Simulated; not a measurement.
# Single-point calculation, with input and output: BaTiO3

- system: BaTiO3 (P4mm, 10 atoms in the cell)
- method: DFT r2SCAN, scalar-relativistic, plane waves, PAW, no spin polarisation

The structure derives from an entry of the Crystallography Open Database. It belongs to a series of runs on one base structure; here: the relaxed cell repeated 2 times.

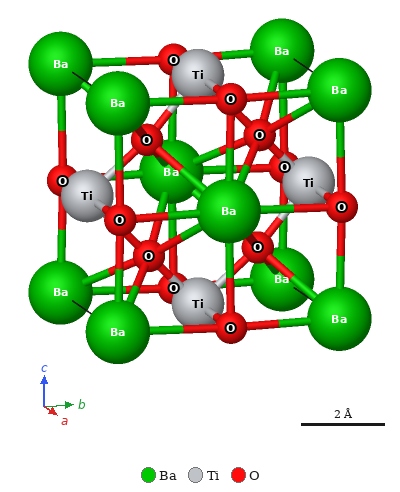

*The structure (ball-and-stick view of the cell of the calculation, seen slightly off an axis).*

### Key numbers

| quantity | value |
| --- | --- |
| outcome | converged |
| space group (tolerance 0.01 Å) | P4mm (99) |
| electrons treated | 80 |
| free energy | −20367.6549 eV |
| Fermi energy | 11.105 eV |
| gap on the k-point mesh | 2.23 eV |
| pressure | 0.00 GPa |
| largest force (length of the vector) | 0.001 eV/Å |
| hardware | 2 threads of Intel Xeon @ 2.50GHz (Skylake/Cascade Lake), 192 GiB of memory available, shared host |
| wall time | 65 s (CPU time 2.1 min) |
| peak memory | 0.88 GiB |

### Input
```yaml
crystal:
  lattice:
    - [-3.9723167976, 0.0, 0.0]
    - [0.0, 3.9723167976, 4.1123825679]
    - [0.0, 3.9723167976, -4.1123825679]
  atoms:
    - { symbol: Ba, position: [0.0, 0.9963054521, 0.0036945479] }
    - { symbol: Ba, position: [0.0, 0.4963054521, 0.5036945479] }
    - { symbol: Ti, position: [0.5, 0.4872627594, 0.0127372406] }
    - { symbol: Ti, position: [0.5, 0.9872627594, 0.5127372406] }
    - { symbol: O, position: [0.5, 0.2657868525, 0.2342131475] }
    - { symbol: O, position: [0.5, 0.7657868525, 0.7342131475] }
    - { symbol: O, position: [0.5, 0.757322468, 0.242677532] }
    - { symbol: O, position: [0.5, 0.257322468, 0.742677532] }
    - { symbol: O, position: [0.0, 0.507322468, 0.992677532] }
    - { symbol: O, position: [0.0, 0.007322468, 0.492677532] }
basis:
  ecutwfc: 500
kpoints:
  mp_grid: { grid: [8, 6, 6] }
hamiltonian:
  xc: r2scan
scf:
  occupations: { method: gaussian, width: 0.05 }
output:
  forces: true
  stress: true
  eigenvalues: true
  write_density: true
  write_potential: true
  elf: true
  volumetric_format: npy
```

Launched with:
```bash
dft run input.yaml --threads 2 --pin off --max-ram 5120MiB --backend cpu --events-out ev --progress --plain --runs-dir out
```

### What the program printed
```
Engine: dft, x86_64-unknown-linux-gnu
Pseudopotentials: kind: paw
Pseudopotential: Ba, paw, valence charge 10, recommended cutoff 500 eV (meta_gga), Ba.paw
Pseudopotential: Ti, paw, valence charge 12, recommended cutoff 500 eV (meta_gga), Ti.paw
Pseudopotential: O, paw, valence charge 6, recommended cutoff 500 eV (meta_gga), O.paw
Functional definition: r2SCAN
  parameter k0 = 0.174
  parameter k1 = 0.065
  parameter a1 = 4.9479
  exchange = r2scan_x(k0 = k0, k1 = k1, a1 = a1)
  correlation = r2scan_c
Crystal: 10 atoms, lattice volume = 129.781 Å³
Basis set: ecut = 500 eV, 3295 PW (Γ), exchange–correlation on 120×180×180 points (64 copies of the dense FFT grid, shifted against one another)
Bands: 50, of which v1, the nominal top of the filled ones, is band 40 counted from 1 (39 counted from 0)
Symmetry: 8 space group operations
Space group: P4mm (ITA 99), of the structure as read, at distance tolerance 5.1e-5 Å
k-points: 65 of 288 (time reversal used)
Non-local potential: Ba, projectors of the file, l = 0: 3, l = 1: 2, l = 2: 2, l = 3: 2
Non-local potential: Ti, projectors of the file, l = 0: 3, l = 1: 2, l = 2: 3, l = 3: 1
Non-local potential: O, projectors of the file, l = 0: 2, l = 1: 2, l = 2: 1
PAW form: soft (Blöchl's): semilocal exchange-correlation on the pseudo side does not see the compensation charge
PAW frozen core: Ba, regenerated for the run's functional (the file was generated under x = pbe(κ = 0.804, μ = 0.2195149727645171), c = pbe(β = 0.06672455060314922))
PAW frozen core: Ti, regenerated for the run's functional (the file was generated under x = pbe(κ = 0.804, μ = 0.2195149727645171), c = pbe(β = 0.06672455060314922))
PAW frozen core: O, regenerated for the run's functional (the file was generated under x = pbe(κ = 0.804, μ = 0.2195149727645171), c = pbe(β = 0.06672455060314922))
PAW one-centre angular grid: Ba, 302 points (default); XC on 160 Gauss nodes
PAW one-centre angular grid: Ti, 590 points (default); XC on 160 Gauss nodes
PAW one-centre angular grid: O, 302 points (default); XC on 160 Gauss nodes
Initial density: superposition of atomic densities (neutral atoms: chi_scale 0, normalization atom), corrected by the library's trained network
Initial wavefunctions: pseudopotential atomic-orbital guess
Functional: x = r2scan, c = r2scan; τ floored in thin density (d = 2e-4 eV/Å³)
SCF iter   1: F=—  HF=-20367.460563 eV  |F-HF|=—  |Δ(HF+E_count)|=         —  Δρ=2.09e-2  dr2=7.14e-1  dr2_τ=4.87e-1  ethr=1.77e-3  ⟨swp⟩=7.1  Hψ=14205  notcnv=0  defer=3
preconditioner: auto → Resta (q_TF=auto, 2.517 Å⁻¹)  ε∞=5.0  [insulator: Δε(μ)=2.729 eV  Ē_g=13.086 eV  σ=0.050 eV  W_gap=1.00  n_scr=38 (ndim 8)  ℏωp=26.1 eV  f_vac=0.000  D(μ)=0.00/eV (n_scr^D=0)  ε∞_Penn≈5.0]
SCF iter   2: F=—  HF=-20367.669131 eV  |F-HF|=—  |Δ(HF+E_count)|=   2.09e-1  Δρ=1.09e-2  dr2=9.24e-2  dr2_τ=3.87e-2  ethr=8.93e-4  ⟨swp⟩=4.0  Hψ=7173  notcnv=0  defer=179
SCF iter   3: F=—  HF=-20367.656611 eV  |F-HF|=—  |Δ(HF+E_count)|=   1.25e-2  Δρ=3.57e-3  dr2=1.11e-2  dr2_τ=8.46e-4  ethr=1.15e-4  ⟨swp⟩=2.0  Hψ=4747  notcnv=0  defer=179
SCF iter   4: F=—  HF=-20367.655187 eV  |F-HF|=—  |Δ(HF+E_count)|=   1.42e-3  Δρ=1.48e-3  dr2=1.99e-3  dr2_τ=3.14e-4  ethr=1.38e-5  ⟨swp⟩=2.0  Hψ=5544  notcnv=0  defer=179
SCF iter   5: F=—  HF=-20367.654911 eV  |F-HF|=—  |Δ(HF+E_count)|=   2.76e-4  Δρ=3.50e-4  dr2=1.21e-4  dr2_τ=1.25e-5  ethr=2.49e-6  ⟨swp⟩=2.0  Hψ=4565  notcnv=0  defer=179
SCF iter   6: F=—  HF=-20367.654920 eV  |F-HF|=—  |Δ(HF+E_count)|=   8.44e-6  Δρ=1.59e-4  dr2=2.79e-5  dr2_τ=4.48e-6  ethr=1.51e-7  ⟨swp⟩=2.0  Hψ=4957  notcnv=0  defer=179
SCF iter   7: F=—  HF=-20367.654900 eV  |F-HF|=—  |Δ(HF+E_count)|=   1.92e-5  Δρ=5.00e-5  dr2=3.53e-6  dr2_τ=1.84e-7  ethr=3.49e-8  ⟨swp⟩=2.0  Hψ=4522  notcnv=0  defer=179
SCF iter   8: F=—  HF=-20367.654900 eV  |F-HF|=—  |Δ(HF+E_count)|=   1.93e-8  Δρ=1.73e-5  dr2=4.46e-7  dr2_τ=2.79e-8  ethr=4.42e-9  ⟨swp⟩=2.4  Hψ=5157  notcnv=0  defer=179
SCF iter   9: F=-20367.654900 eV  HF=-20367.654900 eV  |F-HF|=2.21e-8  |Δ(HF+E_count)|=   5.66e-8  Δρ=4.35e-6  dr2=2.64e-8  dr2_τ=4.66e-10  ethr=1.25e-10  ⟨swp⟩=14.2  Hψ=22229  notcnv=0
SCF 1 converged in 9 iterations: F = -20367.654900 eV  dr2 = 2.64e-8
  greatest PAW one-centre occupation: 0.999 electrons in one spin orbital (limit 2), on the Ti atom at site 3 (counted from 0), in its partial waves of l = 0
SCF converged after 9 iterations
Free energy (F): -20367.654900 eV
Harris-Foulkes:  -20367.654900 eV  (|F-HF|=2.21e-8)
Internal energy: -20367.654900 eV  (E = F + TS)
E sigma→0 (E₀):  -20367.654900 eV
Fermi energy:    11.105113 eV
--- Per-component energies (eV) ---
  E_band       = -359.905246
  E_kinetic    = 1948.221150
  E_local      = -4262.007980  (includes V_loc(G=0)·N_el)
  E_nonlocal   = 399.420702
  E_hartree    = 1665.937862
  E_xc         = -950.601301
  E_vxc        = -1208.609649  (∫ρ·V_xc dr)
  E_paw        = -13570.400254  (= ΣΔE_a)
  E_vpaw       = -642.476678  (= ΣTr[D̂ρ^β])
  E_aug_tail   = 0.006272  (compensation charges beyond the density's cutoff)
  E_vtau       = 73.665305  (kinetic-family band-sum trace: ∫τ·v_τ [+ j·A + Jᵃ·Aᵃ] dr)
  E_ewald      = -5597.673624
  E_core_change = -0.557728  (= ΣΔE_core)
  E_smearing   = -0.000000  (= −TS)
  E_closure    = -0.000000  (closes the sum)
  Σ components = -20367.654900   (vs F -20367.654900, Δ=0.00e0)
--- Forces (eV/Å), atoms counted from 1 ---
  atom   1  Ba     0.00000000     0.00000000     0.00004560
  atom   2  Ba     0.00000000     0.00000000     0.00004560
  atom   3  Ti     0.00000000     0.00000000    -0.00132515
  atom   4  Ti     0.00000000     0.00000000    -0.00132515
  atom   5  O      0.00000000     0.00000000     0.00086487
  atom   6  O      0.00000000     0.00000000     0.00086487
  atom   7  O      0.00000000     0.00000000     0.00024495
  atom   8  O      0.00000000     0.00000000     0.00024495
  atom   9  O      0.00000000     0.00000000     0.00025615
  atom  10  O      0.00000000     0.00000000     0.00025615
  max |Σ_I F_I| component: 1.73e-4 eV/Å
--- Stress (GPa, compression-positive) ---
       -0.002129       0.000000       0.000000
        0.000000      -0.002196       0.000000
       -0.000000       0.000000       0.003344
  P = ⅓ Tr σ = -0.0003 GPa (-0.003 kbar)
--- Band table (eV; the first three rows and the last of 65) ---
  k-point 0: bands = ["-48.7954", "-48.7937", "-24.0939", "-24.0563", "-23.9950", "-23.9360", "-23.9360", "-23.9323", "-15.5512", "-15.3546", "-7.9677", "-7.6142", "-7.4466", "-7.4079", "-7.2813", "-7.1750", "-0.4057", "-0.3567", "-0.3002", "-0.3002", "-0.2979", "0.0576", "5.6191", "5.8498", "6.0535", "7.0211", "7.3459", "7.4535", "7.5521", "7.5521", "8.1539", "8.3719", "8.3719", "8.6565", "8.9191", "8.9806", "9.2979", "9.5182", "9.5182", "9.6053", "12.2194", "12.7017", "12.7017", "13.9216", "13.9332", "14.2621", "14.4371", "14.6226", "15.2903", "15.3083"]
  k-point 1: bands = ["-48.7953", "-48.7938", "-24.0915", "-24.0589", "-23.9912", "-23.9400", "-23.9357", "-23.9325", "-15.5357", "-15.3653", "-7.9674", "-7.7053", "-7.4102", "-7.4059", "-7.2749", "-7.1660", "-0.3771", "-0.3358", "-0.2794", "-0.2609", "-0.2544", "0.0300", "5.7285", "5.9319", "6.2172", "7.0752", "7.2969", "7.3735", "7.4348", "7.5226", "8.1900", "8.2464", "8.2672", "8.6277", "8.7750", "8.9334", "9.0983", "9.4194", "9.4548", "9.5363", "12.3623", "12.7918", "12.7937", "13.8250", "13.8532", "14.1637", "14.5772", "14.8625", "15.2857", "15.5401"]
  k-point 2: bands = ["-48.7950", "-48.7941", "-24.0848", "-24.0660", "-23.9806", "-23.9511", "-23.9350", "-23.9332", "-15.4949", "-15.3963", "-7.9616", "-7.8393", "-7.3991", "-7.3883", "-7.2480", "-7.1672", "-0.3499", "-0.3313", "-0.2204", "-0.1457", "-0.1279", "-0.0424", "6.0075", "6.2122", "6.6476", "6.8690", "7.1205", "7.2058", "7.4446", "7.4801", "7.7529", "8.0072", "8.4753", "8.4951", "8.5968", "8.7601", "8.8608", "9.1646", "9.2866", "9.3778", "12.7133", "13.0386", "13.0818", "13.5390", "13.6499", "13.8828", "14.8138", "15.2029", "15.5158", "16.1815"]
  k-point 64: bands = ["-48.7937", "-48.7933", "-24.0939", "-24.0516", "-23.9950", "-23.9942", "-23.9942", "-23.9323", "-15.3546", "-15.3311", "-7.7220", "-7.6142", "-7.4466", "-7.1749", "-7.1645", "-7.1645", "-0.4829", "-0.4829", "-0.4057", "-0.2979", "0.0225", "0.0576", "5.5152", "5.6191", "5.8498", "5.8684", "6.0124", "6.0535", "7.0211", "7.0824", "7.0824", "7.3459", "8.0066", "8.1539", "8.8931", "8.8931", "8.9191", "8.9806", "9.6053", "9.9519", "13.9216", "13.9332", "14.0138", "14.0138", "14.2621", "14.3915", "14.8118", "15.3083", "17.8588", "18.1526"]
```

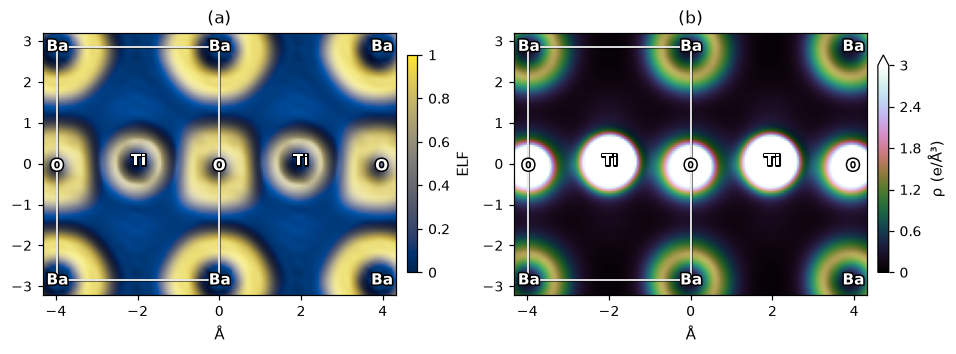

*(a) electron localisation function; (b) valence charge density (pseudo) on the (010) plane of the calculation cell.*

Atoms in the plane: Ba, Ti and O. Ba–O (2.79 Å): ρ is about 0.21 e/Å³ halfway, with its minimum of 0.18 e/Å³ about 1.5 Å from Ba; the ELF is about 0.10 at the midpoint (ionic bonding with no shared pair). Ti–O (1.99 Å): ρ is about 0.64 e/Å³ halfway; the ELF is about 0.20 at the midpoint. Away from the nuclei the density in this plane falls to 0.04 e/Å³ at its lowest. The strong features right at Ba and Ti lie inside the PAW spheres (semicore, d or f shells) and say nothing about bonding. Core electrons are frozen (PAW), so the fields are smoothed inside the atomic spheres.

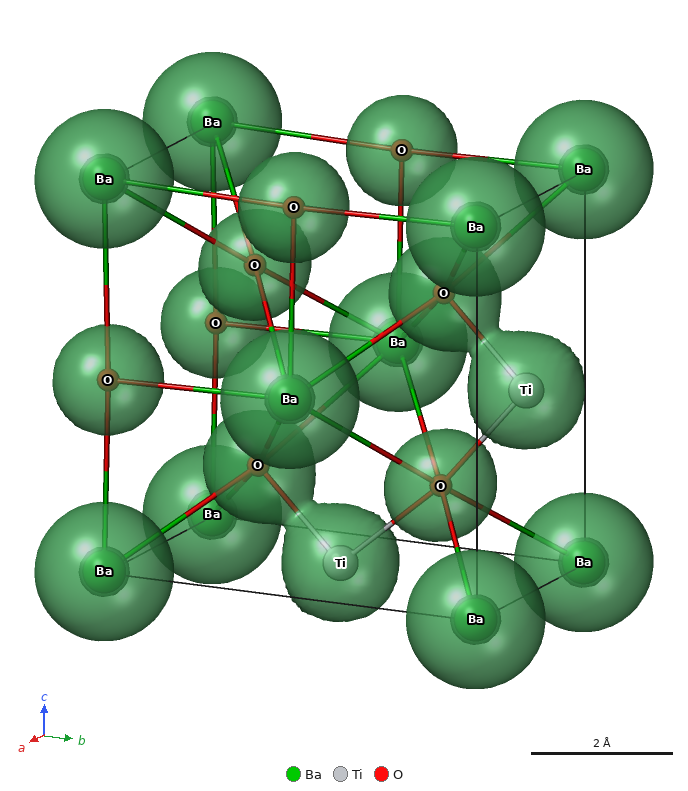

*Isosurface of the valence pseudo-density at 0.8 e/Å³ (green), seen slightly off an axis. Sticks mark near contacts. The outline is the calculation cell.*

At this value the density breaks into separate islands; it holds about 70 % of the electrons treated as valence (semicore included). It is pinched off along the Ba–O (2.79 Å), Ti–O (1.99 Å) and Ba–O (2.92 Å) contacts. On the grid the lowest density along these lines, outside the cores, is 1 e/Å³ (Ti–O, 1.82 Å), 0.18 e/Å³ (Ba–O, 2.79 Å), 0.64 e/Å³ (Ti–O, 1.99 Å) and 0.14 e/Å³ (Ba–O, 2.92 Å).

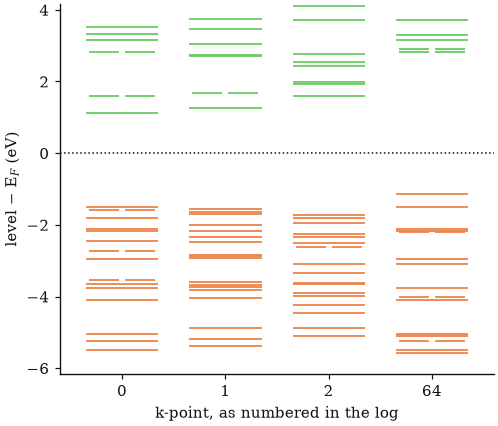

*Kohn–Sham levels near the Fermi level (dotted) at the few k-points that the log prints; levels within 0.02 eV of each other stand side by side.*

Among these points the highest filled and lowest empty levels are 2.27 eV apart; the gap on the full mesh, 2.23 eV, has an edge at a point that isn't printed.
